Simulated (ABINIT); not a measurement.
# Quasiparticle gap of RbBr (Fm-3m) in ABINIT

Wanted: ground state, empty states, screening and self-energy for RbBr (Fm-3m).

Method: PBE and many-body steps on it, plane waves, in ABINIT 10.8.3.

The database entry behind the starting cell differs from later determinations by our own check (about 0.5 % short), so it need not match the best structure at ambient conditions.

## 1. The structure

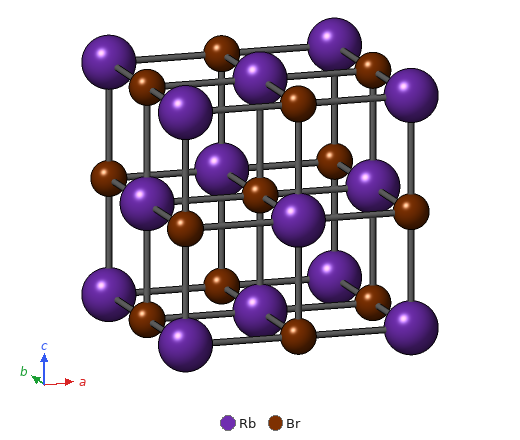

The starting structure, seen slightly off an axis (rubidium purple, bromine brown). This picture shows the conventional cell, with its axes. Some periodic images of atoms are drawn too.

The cell and positions come from the Crystallography Open Database and are kept as given unless a step says otherwise.

## 2. Ground state

This step: ABINIT 10.8.3; DFT, PBE with spin-orbit coupling, plane waves, norm-conserving pseudopotentials.

The ground-state density comes first.

Input file run.abi:

```
acell 3*1.0 Angstrom
rprim 
  0.000000000000 3.427000000000 3.427000000000
  3.427000000000 0.000000000000 3.427000000000
  3.427000000000 3.427000000000 -0.000000000000
ntypat 2
znucl 37 35
natom 2
typat 1 2
xred 
  0.000000000000 0.000000000000 0.000000000000
  0.500000000000 0.500000000000 0.500000000000
pp_dirpath "pseudos"
pseudos "Rb.upf, Br.upf"
ecut 19
nspinor 2
ngkpt 4 4 4
nshiftk 1
shiftk 0 0 0
kptopt 1
chksymbreak 0
nband 26
occopt 1
tolvrs 1e-10
nstep 60
prtwf 0
optforces 0
optstress 0
indata_prefix "in"
outdata_prefix "out"
tmpdata_prefix "tmp"
```

The run is started by

```sh
OMP_NUM_THREADS=1 mpirun -n 4 abinit run.abi > log
```

Numbers of over 12 decimals in the logs are rounded to 6 here.

The program printed:

```text
.Version 10.8.3 of ABINIT. v10.8.2 released Aug 2026.

 Symmetries : space group Fm -3 m (#225); Bravais cF (face-center cubic)
================================================================================
 Values of the parameters that define the memory need of the present run
     intxc =       0    ionmov =       0      iscf =       7    lmnmax =      17
     lnmax =      17     mgfft =      36  mpssoang =       5    mqgrid =    3001
     natom =       2  nloc_mem =       1    nspden =       1   nspinor =       2
    nsppol =       1      nsym =      48    n1xccc =    2501    ntypat =       2
    occopt =       1   xclevel =       2
-    mband =          26        mffmem =           1         mkmem =           2
       mpw =        2180          nfft =       46656          nkpt =           8
================================================================================
  Rough estimation (10% accuracy) of disk space for files :
================================================================================

--------------------------------------------------------------------------------
------------- Echo of variables that govern the present computation ------------
--------------------------------------------------------------------------------
 -outvars: echo values of preprocessed input variables --------
            acell      1.8897261259E+00  1.8897261259E+00  1.8897261259E+00 Bohr

      chksymbreak           0
             ecut      1.90000000E+01 Hartree
-          fftalg         312

              ixc     -101130
              kpt      0.00000000E+00  0.00000000E+00  0.00000000E+00
                       2.50000000E-01  0.00000000E+00  0.00000000E+00
                       5.00000000E-01  0.00000000E+00  0.00000000E+00
                       2.50000000E-01  2.50000000E-01  0.00000000E+00
                       5.00000000E-01  2.50000000E-01  0.00000000E+00
                      -2.50000000E-01  2.50000000E-01  0.00000000E+00
                       5.00000000E-01  5.00000000E-01  0.00000000E+00
                      -2.50000000E-01  5.00000000E-01  2.50000000E-01
         kptrlatt        4    0    0      0    4    0      0    0    4
          kptrlen      3.66343053E+01
P           mkmem           2
            natom           2
            nband          26
            ngfft          36      36      36
             nkpt           8
          nspinor           2
            nstep          60
             nsym          48
           ntypat           2
              occ      1.000000  1.000000  1.000000  1.000000  1.000000  1.000000
                       1.000000  1.000000  1.000000  1.000000  1.000000  1.000000
                       1.000000  1.000000  1.000000  1.000000  0.000000  0.000000
                       0.000000  0.000000  0.000000  0.000000  0.000000  0.000000
                       0.000000  0.000000
        optforces           0
        optstress           0
            prtwf           0
            rprim      0.0000000000E+00  3.4270000000E+00  3.4270000000E+00
                       3.4270000000E+00  0.0000000000E+00  3.4270000000E+00
                       3.4270000000E+00  3.4270000000E+00 -0.0000000000E+00
          spgroup         225

           tolvrs      1.00000000E-10

             xred      0.0000000000E+00  0.0000000000E+00  0.0000000000E+00
                       5.0000000000E-01  5.0000000000E-01  5.0000000000E-01
            znucl       37.00000   35.00000

================================================================================

 chkinp: Checking input parameters for consistency.

================================================================================
== DATASET  1 ==================================================================
-   mpi_nproc: 4, omp_nthreads: 1 (-1 if OMP is not activated)

--- !DatasetInfo
iteration_state: {dtset: 1, }
dimensions: {natom: 2, nkpt: 8, mband: 26, nsppol: 1, nspinor: 2, nspden: 1, mpw: 2180, }
cutoff_energies: {ecut:  19.0, pawecutdg:  -1.0, }
electrons: {nelect:   1.60000000E+01, charge:   0.00000000E+00, occopt:   1.00000000E+00, tsmear:   1.00000000E-02, }

 Real(R)+Recip(G) space primitive vectors, cartesian coordinates (Bohr,Bohr^-1):
 R(1)=  0.0000000  6.4760914  6.4760914  G(1)= -0.0772071  0.0772071  0.0772071
 R(2)=  6.4760914  0.0000000  6.4760914  G(2)=  0.0772071 -0.0772071  0.0772071
 R(3)=  6.4760914  6.4760914  0.0000000  G(3)=  0.0772071  0.0772071 -0.0772071
 Unit cell volume ucvol=  5.4321144E+02 bohr^3
 Angles (23,13,12)=  6.00000000E+01  6.00000000E+01  6.00000000E+01 degrees

 getcut: wavevector=  0.0000  0.0000  0.0000  ngfft=  36  36  36
         ecut(hartree)=     19.000   => boxcut(ratio)=   2.00324

--- Pseudopotential description ------------------------------------------------
- Rb Generated using ONCVPSP code by D. R. Hamann
- 37.00000   9.00000  180418                  znucl, zion, pspdat
12 -101130 2 -1 2308                          pspcod,pspxc,lmax,lloc,mmax
     nproj     2     4     3     0
     spin-orbit psp
        nprojso     4     4     0
  pspatm : epsatm=   34.46105612
         --- l  ekb(1:nproj) -->
             0   -0.468792    8.247800
             1    3.240685   -0.368723    0.000725   -0.000025
             2   -1.026272    0.984798    0.000151
  spin-orbit 1    0.151406   -0.071648    0.010355   -0.000768
  spin-orbit 2   -0.035381    0.013137    0.002870   -0.000993
 pspatm: atomic psp has been read  and splines computed

- Br Generated using ONCVPSP code by D. R. Hamann
- 35.00000   7.00000  180423                  znucl, zion, pspdat
12 -101130 2 -1 1110                          pspcod,pspxc,lmax,lloc,mmax
     nproj     2     3     3     0
     spin-orbit psp
        nprojso     4     4     0
  pspatm : epsatm=   11.65225461
         --- l  ekb(1:nproj) -->
             0    0.878030    8.455347
             1    5.296960    0.884184    0.010490
             2    2.601663    0.386433    0.000588
  spin-orbit 1    0.408712   -0.253934    0.061012   -0.000372
  spin-orbit 2    0.108928   -0.011508    0.005488   -0.000068
 pspatm: atomic psp has been read  and splines computed

   7.37812972E+02                                ecore*ucvol(ha*bohr**3)
--------------------------------------------------------------------------------

_setup2: Arith. and geom. avg. npw (full set) are    2148.172    2148.129

================================================================================

--- !BeginCycle
iteration_state: {dtset: 1, }
solver: {iscf: 7, nstep: 60, nline: 4, wfoptalg: 0, }
tolerances: {tolvrs: 1.00E-10, }

     iter   Etot(hartree)      deltaE(h)  residm     vres2
 ETOT  1  -42.921794752694    -4.292E+01 2.700E-02 5.716E+01
 ETOT  2  -42.940726701471    -1.893E-02 1.058E-02 2.447E+00
 ETOT  3  -42.941119205187    -3.925E-04 2.769E-03 3.744E-01
 ETOT  4  -42.941137974276    -1.877E-05 8.841E-04 3.252E-02
 ETOT  5  -42.941139555718    -1.581E-06 1.278E-03 2.655E-04
 ETOT  6  -42.941139566398    -1.068E-08 4.363E-04 1.996E-06
 ETOT  7  -42.941139566480    -8.264E-11 4.505E-04 1.008E-07
 ETOT  8  -42.941139566490    -9.052E-12 1.442E-04 4.219E-09
 ETOT  9  -42.941139566490    -8.100E-13 1.313E-04 9.868E-11

 At SCF step    9       vres2   =  9.87E-11 < tolvrs=  1.00E-10 =>converged.

--- !ResultsGS
iteration_state: {dtset: 1, }
comment   : Summary of ground state results
lattice_vectors:
- [  0.0000000,   6.4760914,   6.4760914, ]
- [  6.4760914,   0.0000000,   6.4760914, ]
- [  6.4760914,   6.4760914,  -0.0000000, ]
lattice_lengths: [   9.15858,    9.15858,    9.15858, ]
lattice_angles: [ 60.000,  60.000,  60.000, ] # degrees, (23, 13, 12)
lattice_volume:   5.4321144E+02
convergence: {deltae: -8.100E-13, res2:  9.868E-11, residm:  1.313E-04, diffor:  0.000E+00, }
etotal    :  -4.29411396E+01
entropy   :   0.00000000E+00
fermie    :  -3.22770342E-02
cartesian_stress_tensor: null
pressure_GPa: null
xred      :
- [  0.0000E+00,   0.0000E+00,   0.0000E+00, Rb]
- [  5.0000E-01,   5.0000E-01,   5.0000E-01, Br]
cartesian_forces: null
force_length_stats: {min: null, max: null, mean: null, }

 Integrated electronic density in atomic spheres:
 ------------------------------------------------
 Atom  Sphere_radius  Integrated_density
    1        2.00000          6.03906754
    2        2.00000          4.25620614
================================================================================

 ----iterations are completed or convergence reached----

 Mean square residual over all n,k,spin=   15.061E-07; max=  13.132E-05
 reduced coordinates (array xred) for    2 atoms
       0.000000000000      0.000000000000      0.000000000000
       0.500000000000      0.500000000000      0.500000000000
 rms dE/dt=  0.0000E+00; max dE/dt=  0.0000E+00; dE/dt below (all hartree)
    1       0.000000000000      0.000000000000      0.000000000000
    2       0.000000000000      0.000000000000      0.000000000000

 cartesian coordinates (angstrom) at end:
    1      0.000000     0.000000     0.000000
    2      3.427000     3.427000     3.427000
 length scales=  1.889726125908  1.889726125908  1.889726125908 bohr
              =  1.000000000000  1.000000000000  1.000000000000 angstroms
 prteigrs : about to open file out_EIG
 Fermi (or HOMO) energy (hartree) =  -0.03228   Average Vxc (hartree)=  -0.27162
 Eigenvalues (hartree) for nkpt=   8  k points:
 kpt#   1, nband= 26, wtk=  0.01563, kpt=  0.0000  0.0000  0.0000 (reduced coord)
  -0.93537   -0.93537   -0.48576   -0.48576   -0.37211   -0.37211   -0.33988   -0.33988
  -0.33988   -0.33988   -0.05050   -0.05050   -0.03228   -0.03228   -0.03228   -0.03228
   0.12215    0.12215    0.22924    0.22924    0.22924    0.22924    0.22978    0.22978
   0.26211    0.26211
 prteigrs : prtvol=0 or 1, do not print more k-points.

--- !EnergyTerms
iteration_state     : {dtset: 1, }
comment             : Components of total free energy in Hartree
kinetic             :  1.16843083669758E+01
hartree             :  7.37897673939392E+00
xc                  : -1.22978562958077E+01
Ewald energy        : -2.83094525709479E+01
psp_core            :  1.35824268704818E+00
local_psp           : -2.38246754071542E+01
non_local_psp       :  1.06931691400159E+00
total_energy        : -4.29411395664903E+01
total_energy_eV     : -1.16848793458635E+03
band_energy         : -5.27019757251597E+00

== END DATASET(S) ==============================================================
================================================================================

 -outvars: echo values of variables after computation  --------
           etotal     -4.2941139566E+01
            nband          26
             nkpt           8
          spgroup         225
 [... the other variables as echoed above ...]

 Calculation completed.
```

It took 20 s on 4 MPI ranks of Arm Neoverse N1, shared host; peak memory 0.29 GiB; 80 s of CPU time.

Numbers from this step:

* total energy: -1168.4879 eV
* gap: 4.202 eV
* k of the valence top: 0, 0, 0
* k of the conduction bottom: 0, 0, 0
* least direct gap: 4.202 eV

The gap is direct, at Γ.

## 3. Bands along the symmetry lines

The cheap functional maps the bands first; the places of the edges decide which points the dearer methods must see.

Input file run.abi:

```
acell 3*1.0 Angstrom
rprim 
  0.000000000000 3.427000000000 3.427000000000
  3.427000000000 0.000000000000 3.427000000000
  3.427000000000 3.427000000000 -0.000000000000
ntypat 2
znucl 37 35
natom 2
typat 1 2
xred 
  0.000000000000 0.000000000000 0.000000000000
  0.500000000000 0.500000000000 0.500000000000
pp_dirpath "pseudos"
pseudos "Rb.upf, Br.upf"
ecut 19
nspinor 2
iscf -2
irdden 1
kptopt 0
nkpt 26
kpt 
  0.00000000 0.00000000 0.00000000
  0.12500000 0.00000000 0.12500000
  0.25000000 0.00000000 0.25000000
  0.37500000 0.00000000 0.37500000
  0.50000000 0.00000000 0.50000000
  0.53125000 0.06250000 0.53125000
  0.56250000 0.12500000 0.56250000
  0.59375000 0.18750000 0.59375000
  0.62500000 0.25000000 0.62500000
  0.37500000 0.37500000 0.75000000
  0.28125000 0.28125000 0.56250000
  0.18750000 0.18750000 0.37500000
  0.09375000 0.09375000 0.18750000
  0.00000000 0.00000000 0.00000000
  0.12500000 0.12500000 0.12500000
  0.25000000 0.25000000 0.25000000
  0.37500000 0.37500000 0.37500000
  0.50000000 0.50000000 0.50000000
  0.50000000 0.43750000 0.56250000
  0.50000000 0.37500000 0.62500000
  0.50000000 0.31250000 0.68750000
  0.50000000 0.25000000 0.75000000
  0.50000000 0.18750000 0.68750000
  0.50000000 0.12500000 0.62500000
  0.50000000 0.06250000 0.56250000
  0.50000000 0.00000000 0.50000000
istwfk *1
nband 32
nbdbuf 6
tolwfr 1e-08
nstep 40
prtwf 0
prtvol 0
indata_prefix "in"
outdata_prefix "out"
tmpdata_prefix "tmp"
```

The program printed:

```text
.Version 10.8.3 of ABINIT. v10.8.2 released Aug 2026.

 Symmetries : space group Fm -3 m (#225); Bravais cF (face-center cubic)
[... echo of the input left out ...]
== DATASET  1 ==================================================================
-   mpi_nproc: 4, omp_nthreads: 1 (-1 if OMP is not activated)

--- !DatasetInfo
iteration_state: {dtset: 1, }
dimensions: {natom: 2, nkpt: 26, mband: 32, nsppol: 1, nspinor: 2, nspden: 1, mpw: 2180, }
cutoff_energies: {ecut:  19.0, pawecutdg:  -1.0, }
electrons: {nelect:   1.60000000E+01, charge:   0.00000000E+00, occopt:   1.00000000E+00, tsmear:   1.00000000E-02, }

 Real(R)+Recip(G) space primitive vectors, cartesian coordinates (Bohr,Bohr^-1):
 R(1)=  0.0000000  6.4760914  6.4760914  G(1)= -0.0772071  0.0772071  0.0772071
 R(2)=  6.4760914  0.0000000  6.4760914  G(2)=  0.0772071 -0.0772071  0.0772071
 R(3)=  6.4760914  6.4760914  0.0000000  G(3)=  0.0772071  0.0772071 -0.0772071
 Unit cell volume ucvol=  5.4321144E+02 bohr^3
 Angles (23,13,12)=  6.00000000E+01  6.00000000E+01  6.00000000E+01 degrees

 getcut: wavevector=  0.0000  0.0000  0.0000  ngfft=  36  36  36
         ecut(hartree)=     19.000   => boxcut(ratio)=   2.00324

--- Pseudopotential description ------------------------------------------------
- Rb Generated using ONCVPSP code by D. R. Hamann
- 37.00000   9.00000  180418                  znucl, zion, pspdat
12 -101130 2 -1 2308                          pspcod,pspxc,lmax,lloc,mmax
     nproj     2     4     3     0
     spin-orbit psp
        nprojso     4     4     0
  pspatm : epsatm=   34.46105612
         --- l  ekb(1:nproj) -->
             0   -0.468792    8.247800
             1    3.240685   -0.368723    0.000725   -0.000025
             2   -1.026272    0.984798    0.000151
  spin-orbit 1    0.151406   -0.071648    0.010355   -0.000768
  spin-orbit 2   -0.035381    0.013137    0.002870   -0.000993
 pspatm: atomic psp has been read  and splines computed

- Br Generated using ONCVPSP code by D. R. Hamann
- 35.00000   7.00000  180423                  znucl, zion, pspdat
12 -101130 2 -1 1110                          pspcod,pspxc,lmax,lloc,mmax
     nproj     2     3     3     0
     spin-orbit psp
        nprojso     4     4     0
  pspatm : epsatm=   11.65225461
         --- l  ekb(1:nproj) -->
             0    0.878030    8.455347
             1    5.296960    0.884184    0.010490
             2    2.601663    0.386433    0.000588
  spin-orbit 1    0.408712   -0.253934    0.061012   -0.000372
  spin-orbit 2    0.108928   -0.011508    0.005488   -0.000068
 pspatm: atomic psp has been read  and splines computed

--------------------------------------------------------------------------------

================================================================================
 prteigrs : about to open file out_EIG
 Non-SCF case, kpt    1 (  0.00000  0.00000  0.00000), residuals and eigenvalues=
[...]
4.8737E-01  4.9113E-01
 Non-SCF case, kpt    3 (  0.25000  0.00000  0.25000), residuals and eigenvalues=
[...]
4.3697E-01  4.3935E-01
[...]
Non-SCF case, kpt   25 (  0.50000  0.06250  0.56250), residuals and eigenvalues=
[...]
4.1817E-01  4.2374E-01
 Non-SCF case, kpt   26 (  0.50000  0.00000  0.50000), residuals and eigenvalues=
[...]
2.2391E-01  2.2391E-01  2.9998E-01  2.9998E-01  3.0017E-01  3.0017E-01
  3.0875E-01  3.0875E-01  3.5944E-01  3.5944E-01  3.6026E-01  3.6026E-01
  4.1973E-01  4.2057E-01

--- !ResultsGS
iteration_state: {dtset: 1, }
comment   : Summary of ground state results
lattice_vectors:
- [  0.0000000,   6.4760914,   6.4760914, ]
- [  6.4760914,   0.0000000,   6.4760914, ]
- [  6.4760914,   6.4760914,  -0.0000000, ]
lattice_lengths: [   9.15858,    9.15858,    9.15858, ]
lattice_angles: [ 60.000,  60.000,  60.000, ] # degrees, (23, 13, 12)
lattice_volume:   5.4321144E+02
convergence: {deltae:  0.000E+00, res2:  0.000E+00, residm:  9.983E-09, diffor:  0.000E+00, }
etotal    :  -4.29411396E+01
entropy   :   0.00000000E+00
fermie    :  -3.22770342E-02
cartesian_stress_tensor: null
pressure_GPa: null
xred      :
- [  0.0000E+00,   0.0000E+00,   0.0000E+00, Rb]
- [  5.0000E-01,   5.0000E-01,   5.0000E-01, Br]
cartesian_forces: null
force_length_stats: {min: null, max: null, mean: null, }

 Integrated electronic density in atomic spheres:
 ------------------------------------------------
 Atom  Sphere_radius  Integrated_density
    1        2.00000          6.03906754
    2        2.00000          4.25620614
================================================================================

 ----iterations are completed or convergence reached----

 Mean square residual over all n,k,spin=   46.047E-10; max=  99.833E-10
 reduced coordinates (array xred) for    2 atoms
       0.000000000000      0.000000000000      0.000000000000
       0.500000000000      0.500000000000      0.500000000000

 cartesian coordinates (angstrom) at end:
    1      0.000000     0.000000     0.000000
    2      3.427000     3.427000     3.427000
 length scales=  1.889726125908  1.889726125908  1.889726125908 bohr
              =  1.000000000000  1.000000000000  1.000000000000 angstroms
 prteigrs : about to open file out_EIG
 Eigenvalues (hartree) for nkpt=  26  k points:
 kpt#   1, nband= 32, wtk=  1.00000, kpt=  0.0000  0.0000  0.0000 (reduced coord)
[...]
kpt#   2, nband= 32, wtk=  1.00000, kpt=  0.1250  0.0000  0.1250 (reduced coord)
[...]
kpt#   3, nband= 32, wtk=  1.00000, kpt=  0.2500  0.0000  0.2500 (reduced coord)
[...]
kpt#  25, nband= 32, wtk=  1.00000, kpt=  0.5000  0.0625  0.5625 (reduced coord)
[...]
kpt#  26, nband= 32, wtk=  1.00000, kpt=  0.5000  0.0000  0.5000 (reduced coord)
[...]
0.16804    0.16804    0.22391    0.22391    0.29998    0.29998    0.30017    0.30017
   0.30875    0.30875    0.35944    0.35944    0.36026    0.36026    0.41973    0.42057

== END DATASET(S) ==============================================================
================================================================================

 -outvars: echo values of variables after computation  --------
            nband          32
             nkpt          26
          spgroup         225
 [... the other variables as echoed above ...]

 Calculation completed.
```

It took 42 s on 4 MPI ranks; peak memory 0.3 GiB.

Numbers from this step:

```
gap                        : 4.202 eV
k of the valence top       : 0, 0, 0
k of the conduction bottom : 0, 0, 0
least direct gap           : 4.202 eV
```

The gap is 4.202 eV, as in the run before at this level.

Electronic bands along the path, in eV, zero at the top of the highest filled band; v1 is the highest filled band, c1 the lowest empty one:

```tsv
point	v4	v3	v2	v1	c1	c2	c3	c4
Γ	0.00	0.00	0.00	0.00	4.20	4.20	7.12	7.12
X	-0.37	-0.37	-0.16	-0.16	5.45	5.45	6.97	6.97
U	-0.49	-0.49	-0.33	-0.33	6.18	6.18	7.95	7.95
jump to K	-0.49	-0.49	-0.33	-0.33	6.18	6.18	7.95	7.95
Γ	0.00	0.00	0.00	0.00	4.20	4.20	7.12	7.12
L	-0.60	-0.60	-0.37	-0.37	6.65	6.65	7.56	7.56
W	-0.45	-0.45	-0.39	-0.39	6.91	6.91	6.94	6.94
X	-0.37	-0.37	-0.16	-0.16	5.45	5.45	6.97	6.97
```

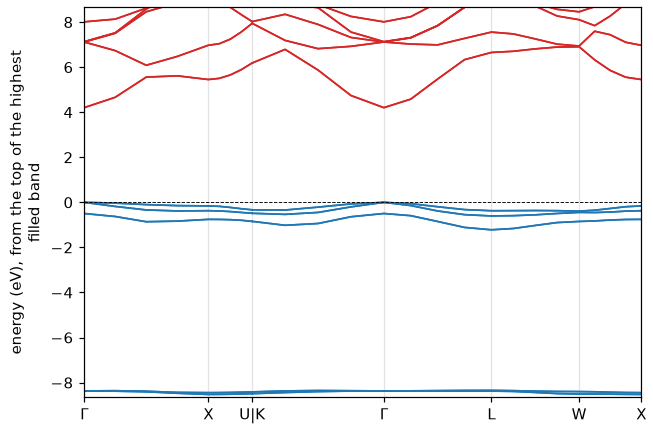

Electronic bands along the path; lines of filled and empty bands in two colours.

(Part 1 of 2 ends here.)

[Paths, hosts, dates, memory and timing lines, banners, echoed tables and standing remarks are left out of the program output.]

[Logs are printed without paths, hosts, clocks, repeated set-up lines and the standing remarks that a program may print on its own settings, such as how far it seeks lower states.]

[Runs of the session that timed out or met a known fault of the program may be left out.]

[Hosts, paths, dates, database ids (printed as entryN), source tags and the programs' standing remarks are cut or masked in the printed files.]

[G0W0 gaps are taken among the corrected bands and points alone; a level outside them can change the order at an edge.]

[Where the unnamed code stands beside ABINIT at settings called matched, ABINIT's density can come from a denser mesh and the files from another edition; pairs whose starting gaps differed by over 0.03 eV were left out, so agreement reads better than it is.]
